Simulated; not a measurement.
## Single-point calculation of C$_{2}$H$_{6}$BO (charge +1)

- system: C$_{2}$H$_{6}$BO, charge +1
- method: RKS PBE-D4/def2-TZVPP

The geometry comes from this level: PBE0-D4/def2-TZVP.

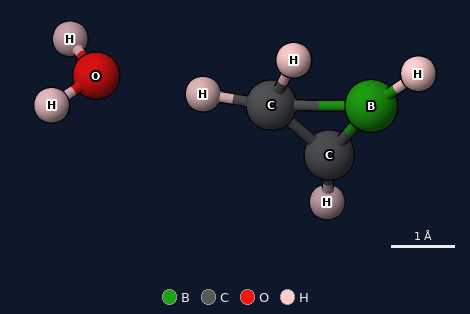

Fig. 1: The structure (ball-and-stick view, seen at a tilt).

### Input file
```yaml
crystal:
  periodic: [false, false, false]
  atoms:
    - {symbol: B, position_ang: [-0.833251, 1.168309, -1.457046]}
    - {symbol: C, position_ang: [-0.818901, -0.241009, -1.221899]}
    - {symbol: C, position_ang: [-0.171808, 0.318095, -0.186293]}
    - {symbol: O, position_ang: [1.136243, -0.570486, 2.209719]}
    - {symbol: H, position_ang: [-0.971253, 2.264946, -1.859093]}
    - {symbol: H, position_ang: [-0.079957, 1.469670, -0.198520]}
    - {symbol: H, position_ang: [-1.056138, -1.259394, -1.479981]}
    - {symbol: H, position_ang: [0.723235, -0.742788, 3.061051]}
    - {symbol: H, position_ang: [0.335169, -0.036428, 0.743651]}
    - {symbol: H, position_ang: [2.050817, -0.855771, 2.294539]}
basis:
  gaussian: {orbitals: def2-TZVPP}
total_charge: 1
hamiltonian: {xc: pbe, dispersion: d4}
```

Run on 2 threads of Arm Neoverse V2, 23 GiB of memory available, shared host.

Launch command:
```bash
dft run in.yaml --threads 2 --pin off --events-out ev --progress --plain --max-ram 4352MiB
```

### What the program printed
```
Functional definition: PBE
  name "PBE"
  cite "Perdew, Burke & Ernzerhof, Phys. Rev. Lett. 77, 3865 (1996) doi:10.1103/PhysRevLett.77.3865"
  parent pbe
  parameter kappa = 0.804
  parameter beta = 0.06672455060314922
  exchange = pbe_x(kappa = kappa, mu = beta*pi^2/3)
  correlation = pbe_c(beta = beta)
1034 factors; their error is unknown
mean field evaluation 1: about -4860.4152 eV, gradient 1.1e2 eV
mean field evaluation 2: about -4750.8615 eV, gradient 2.0e2 eV
mean field evaluation 4: about -4880.5443 eV, gradient 1.6e1 eV
mean field evaluation 8: about -4881.2319 eV, gradient 2.9e-1 eV
mean field evaluation 16: about -4881.2103 eV, gradient 4.7e-4 eV
mean field -4881.21025595 eV, -179.3811683029 hartree, gradient 8.2e-5 eV, S^2 0.000000; 0 other end points of the search recorded, 0 dependent functions left out
reference -4881.21029725 eV, -179.3811698207 hartree; 15, 15 occupied and 193, 193 virtual orbitals, 1034 factors
Total energy: -4881.30598386 eV, -179.3846862387 hartree
```

### Key numbers

```json
{"quantity": "outcome", "value": "converged"}
{"quantity": "total energy", "value": "−4881.3060 eV"}
{"quantity": "mean-field energy", "value": "−4881.2103 eV"}
{"quantity": "dispersion energy", "value": "−0.0957 eV"}
{"quantity": "SCF solution under orbital rotations", "value": "stable"}
{"quantity": "wall time", "value": "1.9 s (CPU time 3.7 s)"}
{"quantity": "peak memory", "value": "0.19 GiB"}
```
